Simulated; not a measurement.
# FeCo3: how settings move the results

This session on FeCo3 sets out to sweep the k-point mesh shifted by half a step.

Method: DFT r2SCAN, scalar-relativistic, plane waves, PAW.

2 further runs of the same task are left out: 1 that didn't finish, 1 set aside as unsound or not needed. Runs told in other sessions of the task aren't counted.

## (1) Starting point

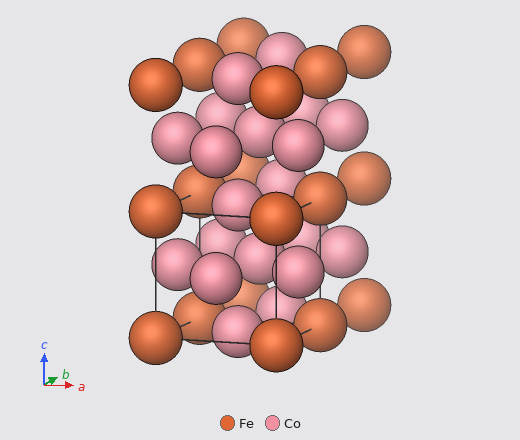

Start, viewed slightly off an axis; iron orange, cobalt pink. 1×2×2 cells are drawn. Atoms on the faces are drawn again on the opposite ones.

Structure file:

```xyz
4
Lattice="3.5357 0.0000 0.0000 0.0000 3.5357 0.0000 0.0000 0.0000 3.5357" Properties=species:S:1:pos:R:3 pbc="T T T"
Fe    0.0000    0.0000    0.0000
Co    1.7679    1.7679    0.0000
Co    1.7679    0.0000    1.7679
Co    0.0000    1.7679    1.7679
```

The structure comes from the Materials Project (structure only); it is used as listed.

## (2) The base input

File input.yaml:

```yaml
crystal:
  lattice:
    - [3.53570262, 0.0, 0.0]
    - [0.0, 3.53570262, 0.0]
    - [0.0, 0.0, 3.53570262]
  atoms:
    - { symbol: Fe, position: [0.0, 0.0, 0.0], spin: 3.22 }
    - { symbol: Co, position: [0.5, 0.5, 0.0], spin: 2.09 }
    - { symbol: Co, position: [0.5, 0.0, 0.5], spin: 2.09 }
    - { symbol: Co, position: [0.0, 0.5, 0.5], spin: 2.09 }
basis:
  ecutwfc: 500
kpoints:
  mp_grid: { grid: [12, 12, 12] }
hamiltonian:
  xc: r2scan
scf:
  occupations: { method: gaussian, width: 0.1 }
output:
  forces: true
  stress: true
  eigenvalues: true
  populations: true
magnetization:
  spin_polarized: true
```

Its results, from an earlier run: -4970.1534 eV/atom at zero smearing, pressure 0.24 GPa, largest force 0.000 eV/Å, no gap on the mesh, site moments Fe +2.92, Co +1.90 (×3) μB, in 21 SCF cycles and 47 s.

## (3) K-point mesh shifted by half a step set to 6×6×6

input.yaml, as its differences from that of step 2:

```diff
@@ -6,3 +6,3 @@
   atoms:
-    - { symbol: Fe, position: [0.0, 0.0, 0.0], spin: 3.22 }
+    - { symbol: Fe, position: [0.0, 0.0, 0.0], spin: 3.21 }
     - { symbol: Co, position: [0.5, 0.5, 0.0], spin: 2.09 }
@@ -13,3 +13,3 @@
 kpoints:
-  mp_grid: { grid: [12, 12, 12] }
+  mp_grid: { grid: [6, 6, 6], shift: [0.5, 0.5, 0.5] }
 hamiltonian:
```

On the command line:

```console
> dft run input.yaml --threads 1 --pin off --max-ram 2560MiB --backend cpu --events-out ev --progress --plain --runs-dir out
```

The program printed, shortened:

```text
Warning: RAYON_NUM_THREADS=1 ignored (pool sized by the plan → 1); use --threads N
[...]
Pseudopotentials: kind: paw
Pseudopotential: Fe, paw, valence charge 16, recommended cutoff 500 eV (meta_gga), Fe.paw
Pseudopotential: Co, paw, valence charge 17, recommended cutoff 500 eV (meta_gga), Co.paw
Functional definition: r2SCAN
[...]
Crystal: 4 atoms, lattice volume = 44.201 Å³
Basis set: ecut = 500 eV, 1141 PW (Γ), exchange–correlation on 108×108×108 points (64 copies of the dense FFT grid, shifted against one another)
Bands: 46, of which v1, the nominal top of the filled ones, is band 34 counted from 1 (33 counted from 0)
Symmetry: 48 space group operations
Space group: Pm-3m (ITA 221), of the structure as read, at distance tolerance 3.5e-5 Å
Magnetic group: BNS 221.92 (UNI 1594), of the structure as read, at distance tolerance 3.5e-5 Å
k-points: 10 of 216
[...]
Starting moments: Σ|m| = 9.48 μB on 4 of 4 sites
[...]
SCF iter   1: F=—  HF=-19878.685455 eV  |F-HF|=—  |Δ(HF+E_count)|=         —  Δρ=9.20e-2 (↑2.69e-2 ↓9.20e-2)  dr2=3.56e0  dr2_τ=2.99e-2  dr2_m=5.39e-1  M=8.750 μB ∫|m|=9.135 μB  β_m=1.00  ethr=3.10e-3  ⟨swp⟩=6.1  Hψ=3074  notcnv=0  defer=6
[...]
spin=Collinear: Kerker preconditioning applied to the charge; magnetization (m = ρ↑ − ρ↓) channel mixes plain (no charge-response kernel on spin).
[...]
SCF iter  21: F=-19880.627180 eV  HF=-19880.627180 eV  |F-HF|=1.83e-9  |Δ(HF+E_count)|=   5.42e-8  Δρ=2.16e-6 (↑1.01e-6 ↓2.16e-6)  dr2=2.51e-9  dr2_τ=2.57e-11  dr2_m=2.96e-10  M=8.023 μB ∫|m|=9.126 μB  ethr=3.36e-12  ⟨swp⟩=7.3  Hψ=3785  notcnv=0
[...]
this state was not tested for a lower state beside it, because the mixer in use, unlike msr1, does not test its closes by its own steps (another_mixer; see scf.mixing.algorithm and scf.lower_state_search)
SCF converged after 21 iterations
Magnetization: 8.0232 μB (37.5116 up, 29.4884 down)
Absolute magnetization: 9.1306 μB (∫|ρ↑−ρ↓|, with the PAW one-centre terms)
Spin contamination: 0.2988 ħ² per cell (⟨S²⟩ above its minimum at these occupations)
Per-site moments (μB) at R_I (Å): [(2.8878924350038204, 1.0312992107801802), (1.8715397870687416, 1.0312992107801802), (1.871539787068743, 1.0312992107801802), (1.8715397870687445, 1.0312992107801802)]
Free energy (F): -19880.627180 eV
[...]
E sigma→0 (E₀):  -19880.622261 eV
Entropy (-TS):   -0.009837 eV (-2.459 meV/atom)
Fermi energy:    18.765050 eV
[...]
--- Forces (eV/Å), atoms counted from 1 ---
  atom   1  Fe    -0.00000000     0.00000000     0.00000000
  atom   2  Co     0.00000000     0.00000000    -0.00000000
  atom   3  Co    -0.00000000    -0.00000000     0.00000000
  atom   4  Co     0.00000000    -0.00000000     0.00000000
[...]
--- Stress (GPa, compression-positive) ---
       -0.636768       0.000000       0.000000
        0.000000      -0.636768       0.000000
        0.000000       0.000000      -0.636768
  P = ⅓ Tr σ = -0.6368 GPa (-6.368 kbar)
--- Band table (eV; the first three rows and the last of 20) ---
[...]
--- Löwdin populations: 4 sites ---
  site symbol       q [e]    m [muB]
     0     Fe     15.7455     2.9033
     1     Co     16.7616     1.8556
     2     Co     16.7616     1.8556
     3     Co     16.7616     1.8556
  spilling = 0.014472 (of n_electrons = 67.000000)
```

Run time: 8.3 s. Hardware: 1 thread of Intel Xeon 6975P-C (Granite Rapids), shared host; peak memory 0.48 GiB.

This run gives -4970.1556 eV/atom at zero smearing, pressure -0.64 GPa and no gap on the mesh. Site moments in spheres: Fe +2.89, Co +1.87 (×3) μB; cell moment 8.02 μB. The log warns that the state wasn't tested for a lower one.

## (4) K-point mesh shifted by half a step: 8×8×8

input.yaml, as its differences from that of step 3:

```diff
@@ -13,3 +13,3 @@
 kpoints:
-  mp_grid: { grid: [6, 6, 6], shift: [0.5, 0.5, 0.5] }
+  mp_grid: { grid: [8, 8, 8], shift: [0.5, 0.5, 0.5] }
 hamiltonian:
```

On the command line:

```console
> dft run input.yaml --threads 1 --pin off --max-ram 2560MiB --backend cpu --events-out ev --progress --plain --runs-dir out
```

The program printed:

```text
Warning: RAYON_NUM_THREADS=1 ignored (pool sized by the plan → 1); use --threads N
Engine: dft, x86_64-unknown-linux-gnu
Pseudopotentials: kind: paw
Pseudopotential: Fe, paw, valence charge 16, recommended cutoff 500 eV (meta_gga), Fe.paw
Pseudopotential: Co, paw, valence charge 17, recommended cutoff 500 eV (meta_gga), Co.paw
Functional definition: r2SCAN
  parameter k0 = 0.174
  parameter k1 = 0.065
  parameter a1 = 4.9479
  exchange = r2scan_x(k0 = k0, k1 = k1, a1 = a1)
  correlation = r2scan_c
Crystal: 4 atoms, lattice volume = 44.201 Å³
Basis set: ecut = 500 eV, 1141 PW (Γ), exchange–correlation on 108×108×108 points (64 copies of the dense FFT grid, shifted against one another)
Bands: 46, of which v1, the nominal top of the filled ones, is band 34 counted from 1 (33 counted from 0)
Symmetry: 48 space group operations
Space group: Pm-3m (ITA 221), of the structure as read, at distance tolerance 3.5e-5 Å
Magnetic group: BNS 221.92 (UNI 1594), of the structure as read, at distance tolerance 3.5e-5 Å
k-points: 20 of 512
Non-local potential: Fe, projectors of the file, l = 0: 3, l = 1: 2, l = 2: 3, l = 3: 1
Non-local potential: Co, projectors of the file, l = 0: 3, l = 1: 2, l = 2: 3, l = 3: 1
PAW form: soft (Blöchl's): semilocal exchange-correlation on the pseudo side does not see the compensation charge
PAW frozen core: Fe, regenerated for the run's functional (the file was generated under x = pbe(κ = 0.804, μ = 0.2195149727645171), c = pbe(β = 0.06672455060314922))
PAW frozen core: Co, regenerated for the run's functional (the file was generated under x = pbe(κ = 0.804, μ = 0.2195149727645171), c = pbe(β = 0.06672455060314922))
PAW one-centre angular grid: Fe, 590 points (default); XC on 160 Gauss nodes
PAW one-centre angular grid: Co, 590 points (default); XC on 160 Gauss nodes
Initial density: superposition of atomic densities (chi_scale 0.1, normalization cell)
Starting moments: Σ|m| = 9.48 μB on 4 of 4 sites
Initial wavefunctions: pseudopotential atomic-orbital guess
Functional: x = r2scan, c = r2scan; τ floored in thin density (d = 2e-4 eV/Å³)
SCF iter   1: F=—  HF=-19878.712091 eV  |F-HF|=—  |Δ(HF+E_count)|=         —  Δρ=9.19e-2 (↑2.81e-2 ↓9.19e-2)  dr2=3.61e0  dr2_τ=3.01e-2  dr2_m=5.29e-1  M=8.687 μB ∫|m|=9.116 μB  β_m=1.00  ethr=3.10e-3  ⟨swp⟩=6.1  Hψ=6195  notcnv=0  defer=5
Mixer restart at iter 1: flushing history
preconditioner: auto → Kerker (q_TF=auto, 2.924 Å⁻¹)  [metal: Δε(μ)=0.038 eV  Ē_g=9.540 eV  σ=0.100 eV  W_gap=0.21  n_scr=18 (ndim 8)  ℏωp=33.0 eV  f_vac=0.000  D(μ)=3.26/eV (n_scr^D=32)]
spin=Collinear: Kerker preconditioning applied to the charge; magnetization (m = ρ↑ − ρ↓) channel mixes plain (no charge-response kernel on spin).
SCF iter   2: F=—  HF=-19878.216889 eV  |F-HF|=—  |Δ(HF+E_count)|=   4.95e-1  Δρ=2.79e-2 (↑9.47e-3 ↓2.79e-2)  dr2=3.44e-1  dr2_τ=2.74e-2  dr2_m=6.76e-2  M=8.573 μB ∫|m|=9.427 μB  β_m=1.00  ethr=3.10e-3  ⟨swp⟩=2.5  Hψ=3134  notcnv=0  defer=155  κ⁻¹=1.0e0(r=1)
SCF iter   3: F=—  HF=-19879.164073 eV  |F-HF|=—  |Δ(HF+E_count)|=   9.47e-1  Δρ=1.31e-2 (↑8.17e-3 ↓1.31e-2)  dr2=5.81e-2  dr2_τ=2.16e-3  dr2_m=7.58e-3  M=8.392 μB ∫|m|=9.465 μB  β_m=1.00  ethr=5.13e-4  ⟨swp⟩=2.1  Hψ=2561  notcnv=0  defer=155  κ⁻¹=3.8e-2(r=2)
SCF iter   4: F=—  HF=-19879.563746 eV  |F-HF|=—  |Δ(HF+E_count)|=         —  Δρ=2.82e-2 (↑9.27e-3 ↓2.82e-2)  dr2=2.36e-1  dr2_τ=1.75e-3  dr2_m=7.56e-2  M=8.698 μB ∫|m|=9.720 μB  β_m=1.00  ethr=8.67e-5  ⟨swp⟩=2.0  Hψ=2938  notcnv=0  defer=155
Mixer restart at iter 4: flushing history
SCF iter   5: F=—  HF=-19880.619105 eV  |F-HF|=—  |Δ(HF+E_count)|=    1.06e0  Δρ=5.53e-2 (↑2.33e-2 ↓5.53e-2)  dr2=1.37e0  dr2_τ=4.63e-3  dr2_m=1.52e-1  M=8.174 μB ∫|m|=9.316 μB  β_m=1.00  ethr=7.46e-5  ⟨swp⟩=2.1  Hψ=3559  notcnv=0  defer=151
SCF iter   6: F=—  HF=-19880.543725 eV  |F-HF|=—  |Δ(HF+E_count)|=   7.54e-2  Δρ=1.74e-2 (↑1.37e-2 ↓1.74e-2)  dr2=2.81e-1  dr2_τ=1.35e-2  dr2_m=1.59e-3  M=8.164 μB ∫|m|=9.286 μB  β_m=1.00  ethr=7.46e-5  ⟨swp⟩=2.5  Hψ=3925  notcnv=0  defer=154  κ⁻¹=1.0e0(r=1)
SCF iter   7: F=—  HF=-19880.612908 eV  |F-HF|=—  |Δ(HF+E_count)|=   6.92e-2  Δρ=6.46e-3 (↑5.54e-3 ↓6.46e-3)  dr2=5.39e-2  dr2_τ=3.25e-4  dr2_m=1.48e-4  M=8.154 μB ∫|m|=9.259 μB  β_m=1.00  ethr=7.46e-5  ⟨swp⟩=2.0  Hψ=3551  notcnv=0  defer=154  κ⁻¹=5.5e-2(r=2)
SCF iter   8: F=—  HF=-19880.624920 eV  |F-HF|=—  |Δ(HF+E_count)|=   1.20e-2  Δρ=3.47e-3 (↑3.15e-3 ↓3.47e-3)  dr2=1.55e-2  dr2_τ=2.44e-4  dr2_m=6.04e-5  M=8.141 μB ∫|m|=9.234 μB  β_m=1.00  ethr=7.46e-5  ⟨swp⟩=2.0  Hψ=2293  notcnv=0  defer=154  κ⁻¹=2.0e-3(r=3)
SCF iter   9: F=—  HF=-19880.616714 eV  |F-HF|=—  |Δ(HF+E_count)|=   8.21e-3  Δρ=2.78e-3 (↑1.96e-3 ↓2.78e-3)  dr2=2.64e-3  dr2_τ=1.11e-4  dr2_m=1.22e-4  M=8.125 μB ∫|m|=9.204 μB  β_m=1.00  ethr=2.31e-5  ⟨swp⟩=2.0  Hψ=3100  notcnv=0  defer=154  κ⁻¹=7.7e-4(r=4)
SCF iter  10: F=—  HF=-19880.619448 eV  |F-HF|=—  |Δ(HF+E_count)|=   2.73e-3  Δρ=2.39e-3 (↑1.67e-3 ↓2.39e-3)  dr2=3.28e-3  dr2_τ=2.90e-5  dr2_m=8.46e-5  M=8.126 μB ∫|m|=9.202 μB  β_m=1.00  ethr=3.94e-6  ⟨swp⟩=2.0  Hψ=3046  notcnv=0  defer=154  κ⁻¹=5.4e-5(r=5)
SCF iter  11: F=—  HF=-19880.622483 eV  |F-HF|=—  |Δ(HF+E_count)|=   3.03e-3  Δρ=5.36e-4 (↑3.83e-4 ↓5.36e-4)  dr2=3.41e-4  dr2_τ=4.52e-6  dr2_m=3.76e-6  M=8.140 μB ∫|m|=9.223 μB  β_m=1.00  ethr=3.94e-6  ⟨swp⟩=2.0  Hψ=3151  notcnv=0  defer=154  κ⁻¹=2.3e-5(r=6)
SCF iter  12: F=—  HF=-19880.622051 eV  |F-HF|=—  |Δ(HF+E_count)|=   4.32e-4  Δρ=7.79e-4 (↑4.71e-4 ↓7.79e-4)  dr2=3.95e-4  dr2_τ=1.57e-6  dr2_m=1.72e-5  M=8.141 μB ∫|m|=9.224 μB  β_m=1.00  ethr=5.09e-7  ⟨swp⟩=2.0  Hψ=3043  notcnv=0  defer=154  κ⁻¹=1.9e-5(r=7)
SCF iter  13: F=—  HF=-19880.622921 eV  |F-HF|=—  |Δ(HF+E_count)|=   8.70e-4  Δρ=2.44e-4 (↑1.65e-4 ↓2.44e-4)  dr2=5.41e-5  dr2_τ=4.71e-7  dr2_m=1.24e-6  M=8.135 μB ∫|m|=9.215 μB  β_m=1.00  ethr=5.09e-7  ⟨swp⟩=2.0  Hψ=3139  notcnv=0  defer=154  κ⁻¹=4.0e-6(r=8)
SCF iter  14: F=—  HF=-19880.622880 eV  |F-HF|=—  |Δ(HF+E_count)|=   4.11e-5  Δρ=1.05e-4 (↑8.66e-5 ↓1.05e-4)  dr2=8.53e-6  dr2_τ=9.46e-8  dr2_m=1.02e-7  M=8.134 μB ∫|m|=9.214 μB  β_m=1.00  ethr=8.08e-8  ⟨swp⟩=2.0  Hψ=3077  notcnv=0  defer=154  κ⁻¹=8.0e-6(r=8)
SCF iter  15: F=—  HF=-19880.622925 eV  |F-HF|=—  |Δ(HF+E_count)|=   4.52e-5  Δρ=9.54e-5 (↑4.95e-5 ↓9.54e-5)  dr2=7.58e-6  dr2_τ=3.44e-8  dr2_m=2.57e-7  M=8.135 μB ∫|m|=9.215 μB  β_m=1.00  ethr=1.27e-8  ⟨swp⟩=2.0  Hψ=3179  notcnv=0  defer=154  κ⁻¹=4.8e-6(r=8)
SCF iter  16: F=—  HF=-19880.622925 eV  |F-HF|=—  |Δ(HF+E_count)|=   1.35e-7  Δρ=5.56e-5 (↑2.66e-5 ↓5.56e-5)  dr2=2.28e-6  dr2_τ=1.22e-8  dr2_m=1.20e-7  M=8.136 μB ∫|m|=9.216 μB  β_m=1.00  ethr=1.13e-8  ⟨swp⟩=2.2  Hψ=2622  notcnv=0  defer=154  κ⁻¹=6.2e-7(r=8)
SCF iter  17: F=—  HF=-19880.622926 eV  |F-HF|=—  |Δ(HF+E_count)|=   1.10e-6  Δρ=1.77e-5 (↑1.54e-5 ↓1.77e-5)  dr2=2.08e-7  dr2_τ=1.81e-9  dr2_m=3.40e-9  M=8.135 μB ∫|m|=9.216 μB  β_m=1.00  ethr=3.40e-9  ⟨swp⟩=2.1  Hψ=2666  notcnv=0  defer=154  κ⁻¹=1.8e-6(r=8)
SCF iter  18: F=—  HF=-19880.622926 eV  |F-HF|=—  |Δ(HF+E_count)|=   1.11e-7  Δρ=1.43e-5 (↑5.55e-6 ↓1.43e-5)  dr2=8.67e-8  dr2_τ=1.06e-9  dr2_m=1.80e-8  M=8.135 μB ∫|m|=9.216 μB  β_m=1.00  ethr=3.11e-10  ⟨swp⟩=2.1  Hψ=3191  notcnv=0  defer=154  κ⁻¹=2.1e-6(r=8)
SCF iter  19: F=—  HF=-19880.622926 eV  |F-HF|=—  |Δ(HF+E_count)|=   4.01e-7  Δρ=5.44e-6 (↑3.71e-6 ↓5.44e-6)  dr2=1.24e-8  dr2_τ=2.21e-10  dr2_m=2.78e-9  M=8.135 μB ∫|m|=9.216 μB  β_m=1.00  ethr=1.29e-10  ⟨swp⟩=2.1  Hψ=2795  notcnv=0  defer=154  κ⁻¹=6.0e-7(r=8)
SCF iter  20: F=—  HF=-19880.622926 eV  |F-HF|=—  |Δ(HF+E_count)|=   1.94e-7  Δρ=3.96e-6 (↑2.04e-6 ↓3.96e-6)  dr2=9.90e-9  dr2_τ=7.59e-11  dr2_m=4.89e-10  M=8.135 μB ∫|m|=9.216 μB  β_m=1.00  ethr=1.85e-11  ⟨swp⟩=2.0  Hψ=3106  notcnv=0  defer=154  κ⁻¹=4.2e-7(r=8)
SCF iter  21: F=-19880.622926 eV  HF=-19880.622926 eV  |F-HF|=1.53e-10  |Δ(HF+E_count)|=   1.05e-8  Δρ=2.34e-6 (↑1.30e-6 ↓2.34e-6)  dr2=3.45e-9  dr2_τ=3.52e-11  dr2_m=1.62e-10  M=8.135 μB ∫|m|=9.216 μB  ethr=1.48e-11  ⟨swp⟩=7.4  Hψ=7167  notcnv=0
SCF 1 converged in 21 iterations: F = -19880.622926 eV  dr2 = 3.45e-9
this state was not tested for a lower state beside it, because the mixer in use, unlike msr1, does not test its closes by its own steps (another_mixer; see scf.mixing.algorithm and scf.lower_state_search)
SCF converged after 21 iterations
Magnetization: 8.1354 μB (37.5677 up, 29.4323 down)
Absolute magnetization: 9.2206 μB (∫|ρ↑−ρ↓|, with the PAW one-centre terms)
Spin contamination: 0.2908 ħ² per cell (⟨S²⟩ above its minimum at these occupations)
Per-site moments (μB) at R_I (Å): [(2.91440854805632, 1.0312992107801802), (1.896958796137195, 1.0312992107801802), (1.8969587961371963, 1.0312992107801802), (1.896958796137196, 1.0312992107801802)]
Free energy (F): -19880.622926 eV
Harris-Foulkes:  -19880.622926 eV  (|F-HF|=1.53e-10)
Internal energy: -19880.613951 eV  (E = F + TS)
E sigma→0 (E₀):  -19880.618439 eV
Entropy (-TS):   -0.008975 eV (-2.244 meV/atom)
Fermi energy:    18.718360 eV
--- Per-component energies (eV) ---
  E_band       = -1048.200537
  E_kinetic    = 1710.442444
  E_local      = -10623.678442  (includes V_loc(G=0)·N_el)
  E_nonlocal   = 1593.299415
  E_hartree    = 4459.170056
  E_xc         = -585.853356
  E_vxc        = -857.524713  (∫ρ·V_xc dr)
  E_paw        = -5951.772179  (= ΣΔE_a)
  E_vpaw       = -1845.349489  (= ΣTr[D̂ρ^β])
  E_aug_tail   = 0.000377  (compensation charges beyond the density's cutoff)
  E_vtau       = 56.264597  (kinetic-family band-sum trace: ∫τ·v_τ [+ j·A + Jᵃ·Aᵃ] dr)
  E_ewald      = -10481.047173
  E_core_change = -1.175094  (= ΣΔE_core)
  E_smearing   = -0.008975  (= −TS)
  E_closure    = 0.000000  (closes the sum)
  Σ components = -19880.622926   (vs F -19880.622926, Δ=0.00e0)
--- Forces (eV/Å), atoms counted from 1 ---
  atom   1  Fe     0.00000000     0.00000000    -0.00000000
  atom   2  Co     0.00000000    -0.00000000     0.00000000
  atom   3  Co     0.00000000    -0.00000000    -0.00000000
  atom   4  Co     0.00000000     0.00000000     0.00000000
  max |Σ_I F_I| component: 1.81e-28 eV/Å
--- Stress (GPa, compression-positive) ---
        0.244227      -0.000000       0.000000
       -0.000000       0.244227      -0.000000
       -0.000000       0.000000       0.244227
  P = ⅓ Tr σ = 0.2442 GPa (2.442 kbar)
--- Band table (eV; the first three rows and the last of 40) ---
  k-point 0 ↑: bands = ["-81.6395", "-81.5932", "-81.5932", "-73.9550", "-43.5964", "-43.5875", "-43.5875", "-43.3324", "-43.3324", "-43.3269", "-43.3252", "-43.3192", "-43.3192", "-38.6385", "-38.6380", "-38.6380", "9.3997", "12.6488", "12.6488", "12.7222", "13.4494", "13.4494", "13.4560", "15.3101", "15.3915", "15.3915", "16.1066", "16.1066", "16.8360", "16.8755", "16.8755", "17.3003", "17.3003", "17.4310", "17.4779", "17.6257", "17.6257", "21.0758", "21.0758", "21.0891", "28.4650", "28.4650", "28.5131", "32.6652", "32.6652", "32.8856"]
  k-point 1 ↑: bands = ["-81.6364", "-81.5963", "-81.5932", "-73.9550", "-43.5972", "-43.5821", "-43.5721", "-43.3414", "-43.3407", "-43.3297", "-43.3243", "-43.3208", "-43.3192", "-38.6404", "-38.6385", "-38.6384", "9.8167", "12.7633", "12.8552", "12.9141", "13.5801", "13.6082", "13.6165", "15.1659", "15.4975", "15.5006", "15.9796", "16.1771", "16.6018", "16.6097", "16.7362", "16.7605", "16.7810", "17.0816", "17.3773", "17.4790", "17.6352", "19.4169", "22.0752", "22.0780", "28.5726", "28.5808", "30.7896", "30.8229", "30.9274", "33.2653"]
  k-point 2 ↑: bands = ["-81.6309", "-81.6017", "-81.5932", "-73.9550", "-43.5930", "-43.5741", "-43.5537", "-43.3581", "-43.3502", "-43.3312", "-43.3258", "-43.3228", "-43.3196", "-38.6431", "-38.6392", "-38.6390", "10.6066", "12.8330", "13.1965", "13.2586", "13.8269", "13.9217", "13.9349", "14.8874", "15.5957", "15.6731", "15.8004", "15.8606", "15.9191", "16.3009", "16.3970", "16.4147", "16.4898", "16.6115", "17.0780", "17.4660", "17.6344", "17.7346", "23.5130", "23.5173", "28.4401", "28.4827", "29.2853", "29.3808", "31.9717", "32.2200"]
  k-point 19 ↓: bands = ["-78.5171", "-78.5150", "-78.5150", "-69.5136", "-40.6037", "-40.4564", "-40.4558", "-40.4558", "-40.3132", "-40.3132", "-40.2559", "-40.2559", "-40.2550", "-34.2428", "-34.2422", "-34.2422", "13.8790", "14.1509", "14.1589", "14.1589", "17.3102", "17.4116", "17.4566", "17.4566", "17.8191", "17.8191", "17.9466", "17.9466", "17.9544", "18.1550", "18.2277", "18.2277", "20.3479", "20.4435", "20.4435", "20.7433", "20.7433", "21.0221", "21.0221", "21.0293", "26.3576", "26.3576", "26.4875", "27.0599", "39.5229", "39.5229"]
--- Löwdin populations: 4 sites ---
  site symbol       q [e]    m [muB]
     0     Fe     15.7377     2.9323
     1     Co     16.7582     1.8818
     2     Co     16.7582     1.8818
     3     Co     16.7582     1.8818
  spilling = 0.014740 (of n_electrons = 67.000000)
```

Wall time 14 s (1 thread of Intel Xeon 6975P-C (Granite Rapids), shared host); peak memory 0.53 GiB.

Read-out: -4970.1546 eV/atom at zero smearing, pressure 0.24 GPa and no gap on the mesh. Site moments in spheres: Fe +2.91, Co +1.90 (×3) μB; cell moment 8.14 μB. The log warns that the state wasn't tested for a lower one.

(Continued in part 2 of 2.)
